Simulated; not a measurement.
# C3H4Te: a spread of methods and bases

How do the results and run time of C3H4Te respond when the settings are drawn wide?

Method: the settings change from run to run; program: unnamed code, Gaussian basis.

1 further run of the same task is left out (for a known fault of the program).

## (1) The geometry

An earlier PBE0-D4 in a triple-zeta def2 set relaxation fixed the geometry. Te takes a core potential in def2 sets; no spin-orbit term is included.

SMILES `C#CC[TeH]`, 8 atoms, charge 0, spin multiplicity 1.

Atoms are counted from 1 here; the program's logs count them from 0.

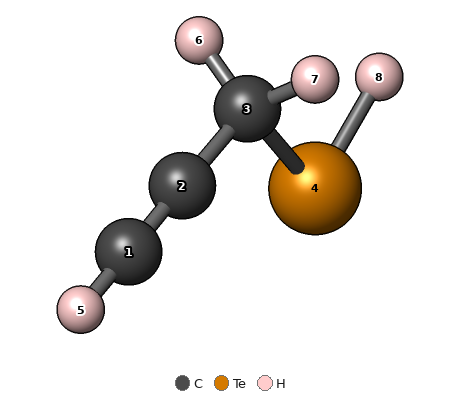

The structure; carbon dark grey, tellurium orange, hydrogen pink; atoms are numbered from 1 in the order of the file.

Geometry (Å):

```xyz
8

C    -0.93117    1.64194   -1.04153
C    -0.25037    0.85854   -0.43725
C     0.53584   -0.10670    0.28172
Te   -0.57665   -1.96881    0.39719
H    -1.52472    2.34548   -1.57551
H     1.47469   -0.31726   -0.22876
H     0.73463    0.21981    1.30164
H     0.62994   -2.73000    1.24670
```

## (2) revPBE0/def2-mTZVP

Set apart from the defaults: D3(BJ) dispersion.

in.yaml

```yaml
crystal:
  periodic: [false, false, false]
  atoms:
    - {symbol: C, position_ang: [-0.931171, 1.641936, -1.041532]}
    - {symbol: C, position_ang: [-0.250365, 0.858542, -0.437252]}
    - {symbol: C, position_ang: [0.535841, -0.106699, 0.281721]}
    - {symbol: Te, position_ang: [-0.576647, -1.968807, 0.397187]}
    - {symbol: H, position_ang: [-1.524722, 2.345478, -1.575508]}
    - {symbol: H, position_ang: [1.474693, -0.317263, -0.228757]}
    - {symbol: H, position_ang: [0.734627, 0.219809, 1.301642]}
    - {symbol: H, position_ang: [0.629944, -2.729996, 1.246698]}
basis:
  gaussian: {orbitals: def2-mTZVP}
hamiltonian: {xc: {name: revPBE0}, dispersion: d3bj}
output: {forces: true}
```

The run is started by

```sh
dft run in.yaml --threads 2 --pin off --events-out ev --progress --plain --max-ram 4352MiB
```

What it wrote, shortened:

```text
Functional definition: revPBE0
  name "revPBE0"
  cite "Zhang & Yang, Phys. Rev. Lett. 80, 890 (1998) doi:10.1103/PhysRevLett.80.890"
  cite "Adamo & Barone, J. Chem. Phys. 110, 6158 (1999) doi:10.1063/1.478522"
  cite "Perdew, Burke & Ernzerhof, Phys. Rev. Lett. 77, 3865 (1996) doi:10.1103/PhysRevLett.77.3865"
[...]
1089 factors; integrals over basis functions are off by at most 9.9e-4 eV
[...]
mean field -10467.91190143 eV, -384.6886669721 hartree, gradient 2.5e-5 eV, S^2 0.000000; 0 other end points of the search recorded, 0 dependent functions left out
[...]
reference -10467.91193911 eV, -384.6886683566 hartree; 23, 23 occupied and 82, 82 virtual orbitals, 1089 factors
Total energy: -10468.30256492 eV, -384.7030235905 hartree
Atom 0 at    -0.931171     1.641936    -1.041532 Å, force    -0.117977     0.124700    -0.100604 eV/Å
Atom 1 at    -0.250365     0.858542    -0.437252 Å, force     0.087525    -0.028326     0.052154 eV/Å
Atom 2 at     0.535841    -0.106699     0.281721 Å, force     0.126576     0.020241     0.054009 eV/Å
Atom 3 at    -0.576647    -1.968807     0.397187 Å, force    -0.265474    -0.078884    -0.100632 eV/Å
Atom 4 at    -1.524722     2.345478    -1.575508 Å, force    -0.014283     0.016734    -0.012829 eV/Å
Atom 5 at     1.474693    -0.317263    -0.228757 Å, force    -0.000257     0.025815     0.017565 eV/Å
Atom 6 at     0.734627     0.219809     1.301642 Å, force     0.018781     0.012098    -0.021862 eV/Å
Atom 7 at     0.629944    -2.729996     1.246698 Å, force     0.165109    -0.092379     0.112199 eV/Å
Dipole moment:     0.146243     0.073656     0.044847 e Å
```

Run time: 2.2 s. Hardware: 2 threads of Arm Neoverse V2, shared host.

Largest force 0.295 eV/Å, dipole 0.82 D.

## (3) B3LYP5/def2-TZVPP

Set apart from the defaults: charge +1, multiplicity 2, atoms shaken by 0.03 Å, density fitting with def2-universal-jkfit, high accuracy.

in.yaml

```yaml
crystal:
  periodic: [false, false, false]
  atoms:
    - {symbol: C, position_ang: [-0.988951, 1.600545, -1.027097]}
    - {symbol: C, position_ang: [-0.221340, 0.878923, -0.401764]}
    - {symbol: C, position_ang: [0.507327, -0.147457, 0.254119]}
    - {symbol: Te, position_ang: [-0.571203, -1.923529, 0.427519]}
    - {symbol: H, position_ang: [-1.528826, 2.320569, -1.551972]}
    - {symbol: H, position_ang: [1.450775, -0.341822, -0.190475]}
    - {symbol: H, position_ang: [0.724586, 0.192696, 1.307053]}
    - {symbol: H, position_ang: [0.622971, -2.748033, 1.255459]}
basis:
  gaussian: {orbitals: def2-TZVPP, fitting: {mean_field: def2-universal-jkfit}}
total_charge: 1
magnetization: {spin_polarized: true, initial_magnetization: 1}
hamiltonian: {xc: {name: B3LYP5}}
accuracy: high
output: {forces: true}
```

Same command.

What it wrote, shortened:

```text
Functional definition: B3LYP5
  name "B3LYP5"
  cite "Stephens, Devlin, Chabalowski & Frisch, J. Phys. Chem. 98, 11623 (1994) doi:10.1021/j100096a001"
  cite "Becke, Phys. Rev. A 38, 3098 (1988) doi:10.1103/PhysRevA.38.3098"
  cite "Lee, Yang & Parr, Phys. Rev. B 37, 785 (1988) doi:10.1103/PhysRevB.37.785"
  cite "Vosko, Wilk & Nusair, Can. J. Phys. 58, 1200 (1980) doi:10.1139/p80-159"
[...]
515 factors; integrals over basis functions are off by at most 1.1e0 eV
[...]
mean field -10457.91947520 eV, -384.3214520811 hartree, gradient 3.1e-8 eV, S^2 0.753180; 4 other end points of the search recorded, 0 dependent functions left out
[...]
reference -10457.91951513 eV, -384.3214535487 hartree; 23, 22 occupied and 176, 177 virtual orbitals, 515 factors
Total energy: -10457.91951513 eV, -384.3214535487 hartree
Atom 0 at    -0.988951     1.600545    -1.027097 Å, force     2.216399    -1.714286     1.692992 eV/Å
Atom 1 at    -0.221340     0.878923    -0.401764 Å, force    -2.150925     1.311936    -1.803693 eV/Å
Atom 2 at     0.507327    -0.147457     0.254119 Å, force     0.199903     1.618847     1.652504 eV/Å
Atom 3 at    -0.571203    -1.923529     0.427519 Å, force    -0.610565    -0.979599     0.062161 eV/Å
Atom 4 at    -1.528826     2.320569    -1.551972 Å, force    -0.634981     0.662584    -0.500972 eV/Å
Atom 5 at     1.450775    -0.341822    -0.190475 Å, force     1.017159    -0.387217    -0.514910 eV/Å
Atom 6 at     0.724586     0.192696     1.307053 Å, force    -0.082711    -0.519661    -0.608341 eV/Å
Atom 7 at     0.622971    -2.748033     1.255459 Å, force     0.045722     0.007396     0.020258 eV/Å
Dipole moment:     0.183989    -0.040854     0.094931 e Å
```

It took 14 s on 2 threads of Arm Neoverse V2, shared host; peak memory 0.47 GiB.

Largest force 3.274 eV/Å, ⟨S²⟩ 0.753.

## (4) B97M-V/x2c-TZVPPall

This run has charge +1, multiplicity 2, restricted open-shell orbitals.

in.yaml

```yaml
crystal:
  periodic: [false, false, false]
  atoms:
    - {symbol: C, position_ang: [-0.931171, 1.641936, -1.041532]}
    - {symbol: C, position_ang: [-0.250365, 0.858542, -0.437252]}
    - {symbol: C, position_ang: [0.535841, -0.106699, 0.281721]}
    - {symbol: Te, position_ang: [-0.576647, -1.968807, 0.397187]}
    - {symbol: H, position_ang: [-1.524722, 2.345478, -1.575508]}
    - {symbol: H, position_ang: [1.474693, -0.317263, -0.228757]}
    - {symbol: H, position_ang: [0.734627, 0.219809, 1.301642]}
    - {symbol: H, position_ang: [0.629944, -2.729996, 1.246698]}
basis:
  gaussian: {orbitals: x2c-TZVPPall}
total_charge: 1
magnetization: {spin_polarized: false, initial_magnetization: 1}
hamiltonian: {xc: {name: B97M-V}}
output: {forces: true}
```

Same command.

What it wrote, shortened:

```text
Functional definition: B97M-V
  name "B97M-V"
  cite "Mardirossian & Head-Gordon, J. Chem. Phys. 142, 074111 (2015) doi:10.1063/1.4907719"
  cite "Becke, J. Chem. Phys. 107, 8554 (1997) doi:10.1063/1.475007"
  cite "Vydrov & Van Voorhis, J. Chem. Phys. 133, 244103 (2010) doi:10.1063/1.3521275"
  # Of w^i u^j: cxij and so on, Table III.
[...]
  gx(w, u) = cx00 + cx01*u + cx02*u^2 + (cx10 + cx11*u)*w
  gss(w, u) = css00 + css02*u^2 + css10*w + (css32*w^3 + css42*w^4)*u^2
  gos(w, u) = cos00 + cos01*u + cos03*u^3 + cos10*w + cos32*w^3*u^2
[...]
      + integral(e_c_pw_mod_opposite_spin*gos(b97_w_opposite, b97_u_opposite)) + vv10(b, c)
1277 factors; their error is unknown
[...]
mean field -188007.59415079 eV, -6909.1516489171 hartree, gradient 1.7e-5 eV, S^2 0.750000; 7 other end points of the search recorded, 0 dependent functions left out
[...]
reference -188007.59420518 eV, -6909.1516509158 hartree; 37, 36 occupied and 172, 173 virtual orbitals, 1277 factors
Total energy: -188007.59420518 eV, -6909.1516509158 hartree
Relativity: scalar
Atom 0 at    -0.931171     1.641936    -1.041532 Å, force    -0.024427     0.004354    -0.013189 eV/Å
Atom 1 at    -0.250365     0.858542    -0.437252 Å, force     0.139172    -0.145424     0.118056 eV/Å
Atom 2 at     0.535841    -0.106699     0.281721 Å, force    -0.603967     0.624924    -0.510814 eV/Å
Atom 3 at    -0.576647    -1.968807     0.397187 Å, force     0.182108     0.191027     0.021081 eV/Å
Atom 4 at    -1.524722     2.345478    -1.575508 Å, force     0.125365    -0.095891     0.094218 eV/Å
Atom 5 at     1.474693    -0.317263    -0.228757 Å, force     0.030193    -0.195397     0.133069 eV/Å
Atom 6 at     0.734627     0.219809     1.301642 Å, force     0.065882    -0.221022     0.059364 eV/Å
Atom 7 at     0.629944    -2.729996     1.246698 Å, force     0.085674    -0.162571     0.098216 eV/Å
Dipole moment:     0.167262     0.004950     0.079104 e Å
```

Run time: 55 s. Hardware: 2 threads of Arm Neoverse V2, shared host; peak memory 0.58 GiB.

Largest force 1.008 eV/Å.

## (5) HSE06/def2-SVP

Set apart from the defaults: D4 dispersion, high accuracy.

Edit in.yaml of step 4 so:

```diff
@@ -12,6 +12,5 @@
 basis:
-  gaussian: {orbitals: x2c-TZVPPall}
-total_charge: 1
-magnetization: {spin_polarized: false, initial_magnetization: 1}
-hamiltonian: {xc: {name: B97M-V}}
+  gaussian: {orbitals: def2-SVP}
+hamiltonian: {xc: {name: HSE06}, dispersion: d4}
+accuracy: high
 output: {forces: true}
```

Launched as before.

What it wrote, shortened:

```text
Functional definition: HSE06
  name "HSE06"
  cite "Heyd, Scuseria & Ernzerhof, J. Chem. Phys. 118, 8207 (2003) doi:10.1063/1.1564060"
  cite "Krukau, Vydrov, Izmaylov & Scuseria, J. Chem. Phys. 125, 224106 (2006) doi:10.1063/1.2404663"
  cite "Heyd & Scuseria, J. Chem. Phys. 120, 7274 (2004) doi:10.1063/1.1668634"
  cite "Ernzerhof & Perdew, J. Chem. Phys. 109, 3313 (1998) doi:10.1063/1.476928"
  cite "Perdew, Burke & Ernzerhof, Phys. Rev. Lett. 77, 3865 (1996) doi:10.1103/PhysRevLett.77.3865"
  parent pbe
[...]
  # The whole range is PBE's own exchange, as in plane waves. The composition of these papers is wPBEh.
[...]
2107 factors; integrals over basis functions are off by at most 3.1e-9 eV
109 factors; integrals over basis functions are off by at most 9.7e-10 eV
[...]
mean field -10460.65089016 eV, -384.4218297296 hartree, gradient 3.0e-8 eV, S^2 0.000000; 0 other end points of the search recorded, 0 dependent functions left out
[...]
reference -10460.65089310 eV, -384.4218298376 hartree; 23, 23 occupied and 65, 65 virtual orbitals, 2107 factors
Total energy: -10460.79076806 eV, -384.4269701477 hartree
Atom 0 at    -0.931171     1.641936    -1.041532 Å, force    -0.459055     0.535516    -0.409755 eV/Å
Atom 1 at    -0.250365     0.858542    -0.437252 Å, force     0.591897    -0.613515     0.501471 eV/Å
Atom 2 at     0.535841    -0.106699     0.281721 Å, force    -0.165823    -0.011147    -0.076358 eV/Å
Atom 3 at    -0.576647    -1.968807     0.397187 Å, force    -0.224314    -0.191660    -0.041209 eV/Å
Atom 4 at    -1.524722     2.345478    -1.575508 Å, force    -0.232181     0.269866    -0.207070 eV/Å
Atom 5 at     1.474693    -0.317263    -0.228757 Å, force     0.305267    -0.045887    -0.141639 eV/Å
Atom 6 at     0.734627     0.219809     1.301642 Å, force     0.087617     0.112164     0.308439 eV/Å
Atom 7 at     0.629944    -2.729996     1.246698 Å, force     0.096592    -0.055338     0.066121 eV/Å
Dipole moment:     0.155449     0.059361     0.054301 e Å
```

Run time: 5.5 s. Hardware: 2 threads of Arm Neoverse V2, shared host; peak memory 0.32 GiB.

Largest force 0.989 eV/Å, dipole 0.84 D.

(Part 1 of 2 ends here.)
